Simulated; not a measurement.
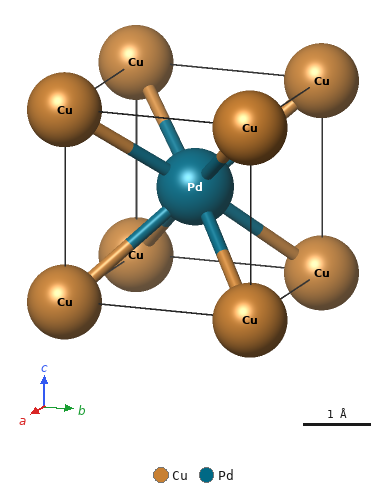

Fig. 1: The structure as given in the input (ball-and-stick view of the cell of the calculation, seen slightly off an axis).

## Run report: CuPd, geometry relaxation

- system: CuPd (2 atoms in the cell)
- method: DFT, r2SCAN, plane waves, PAW, Ueff = 1 eV on Pd d, no spin polarisation

The structure derives from an entry of the Crystallography Open Database.

## The program's output
```
Warning: output.stress: scf.convergence.dr2_threshold = 1e-7 eV (the SCF's general default) is looser than the 2e-10 eV advised for a printed stress (1e-10 eV for each atom of the cell: 2). What an SCF threshold leaves in a stress goes as its square root, and in the free energy as the threshold itself, and one threshold admits the most on a small cell: of the crystals measured, under no hybrid functional and no lock of the moments, on runs that ended without the residual-converged pass, on stresses that held no estimate of that error, the worst erred by over 100 MPa in a component at 1e-7 eV an atom and by under 5 at 1e-10. Every solve of this run answers to scf.convergence.dr2_threshold, and the tensor of one is reported: a single SCF on the reported geometry and on this run's grids (its basis.xc_grid and basis.ecutrho_ratio typed), with scf.convergence.dr2_threshold at 2e-10 eV or tighter, prints it and tightens no other solve. Else set scf.convergence.dr2_threshold to 2e-10 eV or tighter. The threshold is an SCF's pass mark: one that does not reach it within its budget of iterations ends unconverged, or closes short of it on a stop that the run arms, and scf.convergence.dr2_threshold's page says what that costs each kind of run
Cu: projections on atomic orbitals take those of the free atom [Ne] 3s2 3p6 3d10 4s1, of charge +0.00 (hamiltonian.pseudopotentials.projection_atoms); the dataset's partial waves leave at most 2.0e-6 of an orbital's norm unspanned inside its sphere
Pd: projections on atomic orbitals take those of the free atom [Ar 3d10] 4s2 4p6 4d10, of charge +0.00 (hamiltonian.pseudopotentials.projection_atoms); the dataset's partial waves leave at most 1.0e-5 of an orbital's norm unspanned inside its sphere
Pd: output.efg is read without spin–orbit coupling, which moves field gradients at and beside such atoms by some per cent and up to a factor of two; PAW files take it under magnetization.noncollinear and magnetization.spin_orbit
Engine: dft, x86_64-unknown-linux-gnu
Pseudopotentials: kind: paw
Pseudopotential: Cu, paw, valence charge 19, recommended cutoff 500 eV (meta_gga), Cu.paw
Pseudopotential: Pd, paw, valence charge 18, recommended cutoff 500 eV (meta_gga), Pd.paw
Functional definition: r2SCAN
  parameter k0 = 0.174
  parameter k1 = 0.065
  parameter a1 = 4.9479
  exchange = r2scan_x(k0 = k0, k1 = k1, a1 = a1)
  correlation = r2scan_c
Crystal: 2 atoms, lattice volume = 26.677 Å³
Basis set: ecut = 500 eV, 691 PW (Γ), exchange–correlation on 96×96×96 points (64 copies of the dense FFT grid, shifted against one another)
Bands: 23, of which v1, the nominal top of the filled ones, is band 19 counted from 1 (18 counted from 0)
Symmetry: 1 space group operations
Space group: P1 (ITA 1), of the structure as read, at distance tolerance 3.0e-5 Å
k-points: 260 of 512 (time reversal used)
Non-local potential: Cu, projectors of the file, l = 0: 3, l = 1: 2, l = 2: 3, l = 3: 1
Non-local potential: Pd, projectors of the file, l = 0: 2, l = 1: 2, l = 2: 2, l = 3: 1
PAW form: soft (Blöchl's): semilocal exchange-correlation on the pseudo side does not see the compensation charge
PAW frozen core: Cu, regenerated for the run's functional (the file was generated under x = pbe(κ = 0.804, μ = 0.2195149727645171), c = pbe(β = 0.06672455060314922))
PAW frozen core: Pd, regenerated for the run's functional (the file was generated under x = pbe(κ = 0.804, μ = 0.2195149727645171), c = pbe(β = 0.06672455060314922))
PAW one-centre angular grid: Cu, 590 points (default); XC on 160 Gauss nodes
PAW one-centre angular grid: Pd, 590 points (default); XC on 160 Gauss nodes
Initial density: superposition of atomic densities (chi_scale 0.1, normalization cell, long waves kept (reshape's long-wave potential 0.00 eV rms))
Initial wavefunctions: pseudopotential atomic-orbital guess
Functional: x = r2scan, c = r2scan; τ floored in thin density (d = 2e-4 eV/Å³)
SCF iter   1: F=—  HF=-13619.013724 eV  |F-HF|=—  |Δ(HF+E_count)|=         —  Δρ=1.81e-1  dr2=1.16e1  dr2_τ=2.95e-1  ethr=3.10e-3  ⟨swp⟩=5.3  Hψ=23268  notcnv=0
preconditioner: auto → none  [metal: Δε(μ)=0.101 eV  Ē_g=11.184 eV  σ=0.050 eV  W_gap=0.46  n_scr=6 (ndim 8)  ℏωp=32.9 eV  f_vac=0.000  D(μ)=0.98/eV (n_scr^D=6)  sad-step TF]
SCF iter   2: F=—  HF=-13616.991493 eV  |F-HF|=—  |Δ(HF+E_count)|=    2.02e0  Δρ=8.61e-2  dr2=1.04e0  dr2_τ=2.60e-1  ethr=3.10e-3  ⟨swp⟩=3.0  Hψ=14633  notcnv=0  defer=50
SCF iter   3: F=—  HF=-13617.228801 eV  |F-HF|=—  |Δ(HF+E_count)|=   2.37e-1  Δρ=7.62e-2  dr2=1.01e0  dr2_τ=1.12e-2  ethr=2.80e-3  ⟨swp⟩=2.2  Hψ=13756  notcnv=0  defer=62
SCF iter   4: F=—  HF=-13617.005838 eV  |F-HF|=—  |Δ(HF+E_count)|=   2.23e-1  Δρ=1.42e-2  dr2=2.18e-2  dr2_τ=2.76e-3  ethr=2.72e-3  ⟨swp⟩=2.5  Hψ=10937  notcnv=0  defer=65
SCF iter   5: F=—  HF=-13617.037561 eV  |F-HF|=—  |Δ(HF+E_count)|=   3.17e-2  Δρ=5.95e-3  dr2=6.24e-3  dr2_τ=2.31e-4  ethr=5.90e-5  ⟨swp⟩=2.0  Hψ=10754  notcnv=0  defer=62
SCF iter   6: F=—  HF=-13617.038734 eV  |F-HF|=—  |Δ(HF+E_count)|=   1.17e-3  Δρ=4.89e-4  dr2=5.26e-5  dr2_τ=9.31e-6  ethr=1.69e-5  ⟨swp⟩=2.7  Hψ=10292  notcnv=0  defer=62
SCF iter   7: F=—  HF=-13617.038768 eV  |F-HF|=—  |Δ(HF+E_count)|=   3.39e-5  Δρ=2.02e-4  dr2=1.22e-5  dr2_τ=4.55e-7  ethr=1.42e-7  ⟨swp⟩=2.0  Hψ=9093  notcnv=0  defer=62
SCF iter   8: F=-13617.038769 eV  HF=-13617.038769 eV  |F-HF|=7.30e-8  |Δ(HF+E_count)|=   1.04e-6  Δρ=4.82e-5  dr2=5.61e-7  dr2_τ=2.72e-8  ethr=6.76e-9  ⟨swp⟩=3.0  Hψ=21434  notcnv=0
SCF 1 converged in 8 iterations: F = -13617.038769 eV  dr2 = 5.61e-7
  greatest PAW one-centre occupation: 1.003 electrons in one spin orbital (limit 2), on the Pd atom at site 1 (counted from 0), in its partial waves of l = 0
relax step   1: F+E_penalty+E_count = -13617.03876905 eV  Δ(F+E_penalty+E_count) = +0.000e0 eV  max|allowed force component| = 4.168e-1 eV/Å  Δτ_max = 0.0000 Å  (8 SCF iters, dr2 threshold 2.50e-6 eV, accepted)
Initial density: handed on by an earlier stage of this run
Initial wavefunctions: those handed on with the density
iter 1 solved again at ethr=5.07e-6 eV; its pass at ethr=3.10e-3 eV (dr2=1.88e-3 eV) is discarded
SCF iter   1: F=—  HF=-13617.003954 eV  |F-HF|=—  |Δ(HF+E_count)|=         —  Δρ=3.22e-3  dr2=1.86e-3  dr2_τ=7.65e-2  ethr=5.07e-6  ⟨swp⟩=2.0  Hψ=23748  notcnv=0  defer=57
preconditioner: auto → none  [metal: Δε(μ)=0.023 eV  Ē_g=11.347 eV  σ=0.050 eV  W_gap=0.12  n_scr=6 (ndim 8)  ℏωp=32.9 eV  f_vac=0.000  D(μ)=1.31/eV (n_scr^D=18)]
SCF iter   2: F=—  HF=-13617.054508 eV  |F-HF|=—  |Δ(HF+E_count)|=   5.06e-2  Δρ=2.13e-3  dr2=1.29e-3  dr2_τ=5.22e-5  ethr=5.03e-6  ⟨swp⟩=2.1  Hψ=11852  notcnv=0  defer=57
SCF iter   3: F=—  HF=-13617.054206 eV  |F-HF|=—  |Δ(HF+E_count)|=   3.02e-4  Δρ=1.36e-3  dr2=3.60e-4  dr2_τ=1.68e-5  ethr=3.48e-6  ⟨swp⟩=1.1  Hψ=6003  notcnv=0  defer=57
SCF iter   4: F=—  HF=-13617.054264 eV  |F-HF|=—  |Δ(HF+E_count)|=   5.76e-5  Δρ=1.63e-3  dr2=5.48e-4  dr2_τ=8.39e-6  ethr=9.74e-7  ⟨swp⟩=2.0  Hψ=8663  notcnv=0  defer=57
SCF iter   5: F=—  HF=-13617.054181 eV  |F-HF|=—  |Δ(HF+E_count)|=   8.31e-5  Δρ=4.67e-4  dr2=4.27e-5  dr2_τ=1.36e-6  ethr=9.74e-7  ⟨swp⟩=2.0  Hψ=7629  notcnv=0  defer=57
SCF iter   6: F=-13617.054177 eV  HF=-13617.054178 eV  |F-HF|=1.11e-6  |Δ(HF+E_count)|=   2.49e-6  Δρ=9.17e-5  dr2=1.81e-6  dr2_τ=3.37e-8  ethr=2.93e-8  ⟨swp⟩=3.0  Hψ=21595  notcnv=0
SCF 2 converged in 6 iterations: F = -13617.054177 eV  dr2 = 1.81e-6
relax step   2: F+E_penalty+E_count = -13617.05417703 eV  Δ(F+E_penalty+E_count) = -1.541e-2 eV  max|allowed force component| = 2.013e-1 eV/Å  Δτ_max = 0.0202 Å  (6 SCF iters, dr2 threshold 1.09e-5 eV, accepted)
SCF iter   1: F=—  HF=-13617.014329 eV  |F-HF|=—  |Δ(HF+E_count)|=         —  Δρ=3.08e-3  dr2=1.72e-3  dr2_τ=6.80e-2  ethr=4.47e-5  ⟨swp⟩=4.5  Hψ=18630  notcnv=0  defer=62
preconditioner: auto → none  [metal: Δε(μ)=0.028 eV  Ē_g=11.349 eV  σ=0.050 eV  W_gap=0.14  n_scr=6 (ndim 8)  ℏωp=32.9 eV  f_vac=0.000  D(μ)=1.30/eV (n_scr^D=6)]
SCF iter   2: F=—  HF=-13617.059219 eV  |F-HF|=—  |Δ(HF+E_count)|=   4.49e-2  Δρ=2.07e-3  dr2=1.19e-3  dr2_τ=4.76e-5  ethr=4.65e-6  ⟨swp⟩=2.0  Hψ=13978  notcnv=0  defer=62
SCF iter   3: F=—  HF=-13617.058950 eV  |F-HF|=—  |Δ(HF+E_count)|=   2.69e-4  Δρ=1.33e-3  dr2=3.38e-4  dr2_τ=1.55e-5  ethr=3.20e-6  ⟨swp⟩=1.8  Hψ=7985  notcnv=0  defer=62
SCF iter   4: F=—  HF=-13617.059184 eV  |F-HF|=—  |Δ(HF+E_count)|=   2.34e-4  Δρ=2.83e-3  dr2=1.61e-3  dr2_τ=2.27e-5  ethr=9.12e-7  ⟨swp⟩=2.0  Hψ=10219  notcnv=0  defer=62  recentre
SCF iter   5: F=—  HF=-13617.058917 eV  |F-HF|=—  |Δ(HF+E_count)|=   2.66e-4  Δρ=5.39e-4  dr2=4.33e-5  dr2_τ=2.07e-6  ethr=9.12e-7  ⟨swp⟩=2.0  Hψ=8908  notcnv=0  defer=62
SCF iter   6: F=—  HF=-13617.058931 eV  |F-HF|=—  |Δ(HF+E_count)|=   1.38e-5  Δρ=2.46e-4  dr2=2.03e-5  dr2_τ=4.13e-7  ethr=1.17e-7  ⟨swp⟩=2.0  Hψ=9942  notcnv=0  defer=62
SCF iter   7: F=—  HF=-13617.058928 eV  |F-HF|=—  |Δ(HF+E_count)|=   3.45e-6  Δρ=1.60e-4  dr2=8.60e-6  dr2_τ=3.70e-8  ethr=5.48e-8  ⟨swp⟩=1.0  Hψ=5918  notcnv=0  defer=62
SCF iter   8: F=-13617.058925 eV  HF=-13617.058926 eV  |F-HF|=4.20e-7  |Δ(HF+E_count)|=   1.98e-6  Δρ=5.43e-5  dr2=9.94e-7  dr2_τ=5.06e-9  ethr=6.85e-9  ⟨swp⟩=3.0  Hψ=21544  notcnv=0
SCF 3 converged in 8 iterations: F = -13617.058925 eV  dr2 = 9.94e-7
relax step   3: F+E_penalty+E_count = -13617.05892535 eV  Δ(F+E_penalty+E_count) = -4.748e-3 eV  max|allowed force component| = 1.093e-3 eV/Å  Δτ_max = 0.0190 Å  (8 SCF iters, dr2 threshold 2.53e-6 eV, accepted)
iter 1 solved again at ethr=2.69e-9 eV; its pass at ethr=3.10e-3 eV (dr2=9.94e-7 eV) is discarded
SCF iter   1: F=—  HF=-13617.058926 eV  |F-HF|=—  |Δ(HF+E_count)|=         —  Δρ=5.43e-5  dr2=9.94e-7  dr2_τ=5.05e-9  ethr=2.69e-9  ⟨swp⟩=1.0  Hψ=18216  notcnv=0  defer=62
preconditioner: auto → none  [metal: Δε(μ)=0.030 eV  Ē_g=11.348 eV  σ=0.050 eV  W_gap=0.15  n_scr=6 (ndim 8)  ℏωp=32.9 eV  f_vac=0.000  D(μ)=1.30/eV (n_scr^D=6)]
SCF iter   2: F=-13617.058926 eV  HF=-13617.058926 eV  |F-HF|=9.28e-9  |Δ(HF+E_count)|=   2.40e-7  Δρ=2.20e-5  dr2=7.38e-8  dr2_τ=1.77e-8  ethr=2.70e-10  ⟨swp⟩=3.0  Hψ=22737  notcnv=0
SCF 4 converged in 2 iterations: F = -13617.058926 eV  dr2 = 7.38e-8
relax step   4: F+E_penalty+E_count = -13617.05892554 eV  Δ(F+E_penalty+E_count) = -1.895e-7 eV  max|allowed force component| = 1.228e-3 eV/Å  Δτ_max = 0.0000 Å  (2 SCF iters, accepted)
iter 1 solved again at ethr=1.99e-10 eV; its pass at ethr=3.10e-3 eV (dr2=7.38e-8 eV) is discarded
SCF iter   1: F=—  HF=-13617.058926 eV  |F-HF|=—  |Δ(HF+E_count)|=         —  Δρ=2.20e-5  dr2=7.38e-8  dr2_τ=1.77e-8  ethr=1.99e-10  ⟨swp⟩=1.0  Hψ=23499  notcnv=0  defer=30
SCF iter   2: F=-13617.058926 eV  HF=-13617.058926 eV  |F-HF|=3.56e-8  |Δ(HF+E_count)|=   2.87e-8  Δρ=1.60e-5  dr2=4.56e-8  dr2_τ=1.01e-9  ethr=1.99e-10  ⟨swp⟩=4.0  Hψ=19993  notcnv=0
SCF 5 converged in 2 iterations: F = -13617.058926 eV  dr2 = 4.56e-8
```

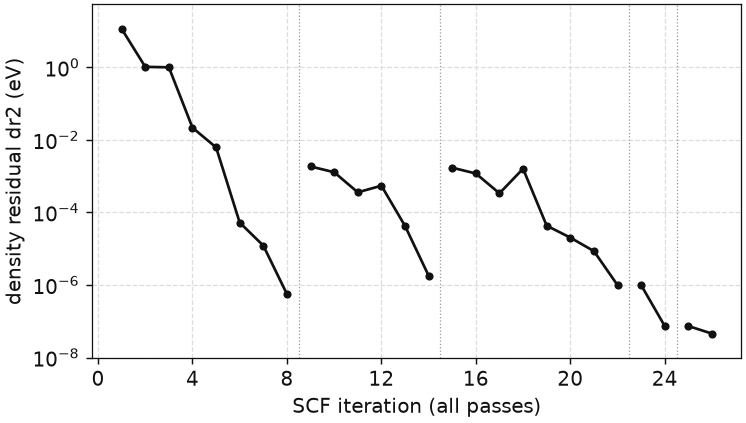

Fig. 2: Convergence of the self-consistent field: density residual dr2 against the SCF iteration. Dotted lines part the SCF passes that the log prints in full.

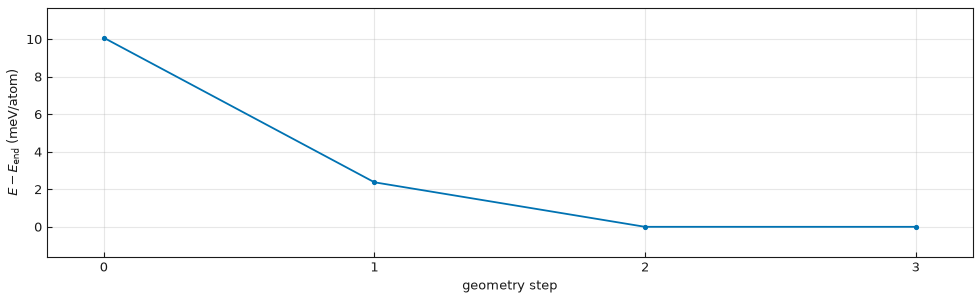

Fig. 3: Progress of the relaxation, step by step (the first geometry is step 0 here and step 1 in the log).

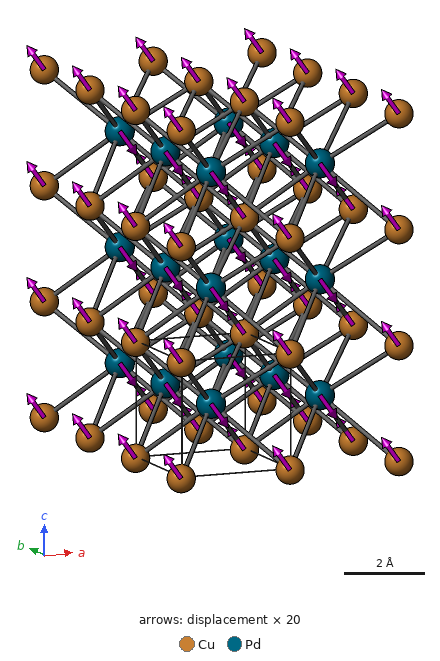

Fig. 4: The starting structure with the displacements as pink arrows, magnified 20 times (ball-and-stick view of the cell of the calculation, repeated 2 × 3 × 3, seen slightly off an axis). The energy falls by 10.1 meV per atom in 3 geometry steps. Largest force component: 0.42 eV/Å at the start, 0.0012 eV/Å at the end. The largest moves, 0.039 Å, are those of Cu1 and Pd2. By element the largest moves are Cu 0.039 Å, Pd 0.039 Å. The lattice vectors keep their values. Among the contacts that change: Cu1–Pd2 2.660 → 2.588 Å. The space group (tolerance 0.01 Å) goes from P1 (No. 1) to Pm-3m (No. 221). (Atoms are counted from 1 in the order of the input.)

```
SCF converged after 2 iterations
Free energy (F): -13617.058926 eV
Harris-Foulkes:  -13617.058926 eV  (|F-HF|=3.56e-8)
Internal energy: -13617.047749 eV  (E = F + TS)
E sigma→0 (E₀):  -13617.053337 eV
Entropy (-TS):   -0.011177 eV (-5.588 meV/atom)
Fermi energy:    17.568164 eV
--- Per-component energies (eV) ---
  E_band       = -532.668040
  E_kinetic    = 816.791882
  E_local      = -5909.648102  (includes V_loc(G=0)·N_el)
  E_nonlocal   = 617.113710
  E_hartree    = 2561.932688
  E_xc         = -243.816520
  E_vxc        = -356.595444  (∫ρ·V_xc dr)
  E_hubbard    = 0.177615  (on-site DFT+U / exact-exchange correction)
  E_vhub       = -4.459874  (the Hubbard potential's part of the band-sum identity)
  E_paw        = -5453.998816  (= ΣΔE_a)
  E_vpaw       = -845.683329  (= ΣTr[D̂ρ^β])
  E_aug_tail   = 0.000247  (compensation charges beyond the density's cutoff)
  E_vtau       = 25.961669  (kinetic-family band-sum trace: ∫τ·v_τ [+ j·A + Jᵃ·Aᵃ] dr)
  E_ewald      = -6004.847259
  E_core_change = -0.753195  (= ΣΔE_core)
  E_smearing   = -0.011177  (= −TS)
  E_closure    = 0.000000  (closes the sum)
  Σ components = -13617.058926   (vs F -13617.058926, Δ=0.00e0)
--- Forces (eV/Å), atoms counted from 1 ---
  atom   1  Cu    -0.00127023     0.00106207    -0.00038476
  atom   2  Pd     0.00124709    -0.00105229     0.00042554
  max |Σ_I F_I| component: 4.08e-5 eV/Å
--- Stress (GPa, compression-positive) ---
       -1.398827      -0.000010      -0.000013
       -0.000010      -1.398829       0.000007
       -0.000013       0.000007      -1.398817
  P = ⅓ Tr σ = -1.3988 GPa (-13.988 kbar)
--- PAW observables at the nuclei: V_zz in 10²¹ V/m², potentials from the cell's mean, atoms counted from 1 ---
  atom   1  Cu V_zz =    +0.000007   η = 0.5968   by run symmetry: allowed
            electrostatic potential = -3765.426548 V   contact ρ = 147420.259109 e/Å³
  atom   2  Pd V_zz =    -0.000037   η = 0.1182   by run symmetry: allowed
            electrostatic potential = -7253.107133 V   contact ρ = 865060.668287 e/Å³
Occupation matrices written to [file]
--- Relaxed structure (4 steps of the walk, 4 accepted, 0 SCFs on fresh bases) ---
  F+E_penalty+E_count = -13617.05892554 eV   max|allowed force component| = 1.228e-3 eV/Å
  atoms:
    - { symbol: Cu, position: [-0.01686431105189886, -0.0034629850554933434, 0.0003634854499385682] }
    - { symbol: Pd, position: [0.48307061105189886, 0.4965914150554933, 0.5003438445500614] }
```

## Trajectory as extended XYZ (Å, eV, eV/Å), 4 frames, from step=1 to step=4
```
2
Lattice="2.9880 0.0000 0.0000 0.0000 2.9880 0.0000 0.0000 0.0000 2.9880" Properties=species:S:1:pos:R:3:forces:R:3 step=1 energy=-13617.03877
Cu   -0.0301   -0.0206   -0.0308   -0.2706   0.1382   0.4169
Pd    1.4231    1.4941    1.5269    0.2705  -0.1381  -0.4166
2
Lattice="2.9880 0.0000 0.0000 0.0000 2.9880 0.0000 0.0000 0.0000 2.9880" Properties=species:S:1:pos:R:3:forces:R:3 step=2 energy=-13617.05418
Cu   -0.0405   -0.0153   -0.0144   -0.1307   0.0666   0.2017
Pd    1.4335    1.4888    1.5105    0.1302  -0.0664  -0.2010
2
Lattice="2.9880 0.0000 0.0000 0.0000 2.9880 0.0000 0.0000 0.0000 2.9880" Properties=species:S:1:pos:R:3:forces:R:3 step=3 energy=-13617.05892
Cu   -0.0504   -0.0103    0.0011   -0.0012   0.0010  -0.0005
Pd    1.4434    1.4838    1.4950    0.0005  -0.0007   0.0016
2
Lattice="2.9880 0.0000 0.0000 0.0000 2.9880 0.0000 0.0000 0.0000 2.9880" Properties=species:S:1:pos:R:3:forces:R:3 step=4 energy=-13617.05893
Cu   -0.0504   -0.0103    0.0011   -0.0012   0.0010  -0.0004
Pd    1.4434    1.4838    1.4950    0.0012  -0.0010   0.0005
```

The run was set up as follows.

## Input file
```yaml
crystal:
  lattice:
    - [2.988, 0.0, 0.0]
    - [0.0, 2.988, 0.0]
    - [0.0, 0.0, 2.988]
  atoms:
    - { symbol: Cu, position: [-0.01006437, -0.0069019, -0.0102968] }
    - { symbol: Pd, position: [0.47627067, 0.50003033, 0.51100413] }
kpoints:
  mp_grid: { grid: [8, 8, 8] }
scf:
  occupations: { method: fermi_dirac, width: 0.05 }
hamiltonian:
  xc: r2scan
  pseudopotentials: { kind: paw }
  hubbard: { sites: [{ species: Pd, l: d, u_eff: 1.0 }], double_counting: fll }
output:
  forces: true
  stress: true
  efg: { contact_densities: true }
relax:
  f_tol: 0.01
  max_steps: 80
```

Run as:
```bash
dft run input.yaml --threads 1 --pin off --max-ram 2048MiB --backend cpu --events-out ev --progress --plain --runs-dir out
```

## Results in brief

| quantity | value |
| --- | --- |
| outcome | converged |
| space group (tolerance 0.01 Å) | P1 (1) → Pm-3m (221) |
| electrons treated | 37 |
| free energy | −13617.0589 eV |
| Fermi energy | 17.568 eV |
| pressure | −1.40 GPa |
| final volume | 26.68 Å³ |
| largest force (length of the vector) at the end | 0.002 eV/Å |
| final cell | a = 2.988 Å, b = 2.988 Å, c = 2.988 Å, α = 90.00°, β = 90.00°, γ = 90.00° |
| hardware | 1 thread of an x86-64 CPU, shared host |
| wall time | 65 s |
| peak memory | 0.65 GiB |

## Remarks

Settings chosen away from the usual ones: hamiltonian.hubbard = {"sites": [{"species": "Pd", "l": "d", "u_eff": 1.0}], "double_counting": "fll"}. The program warns: the field gradients leave out spin–orbit coupling; the SCF threshold is looser than advised for the printed stress.
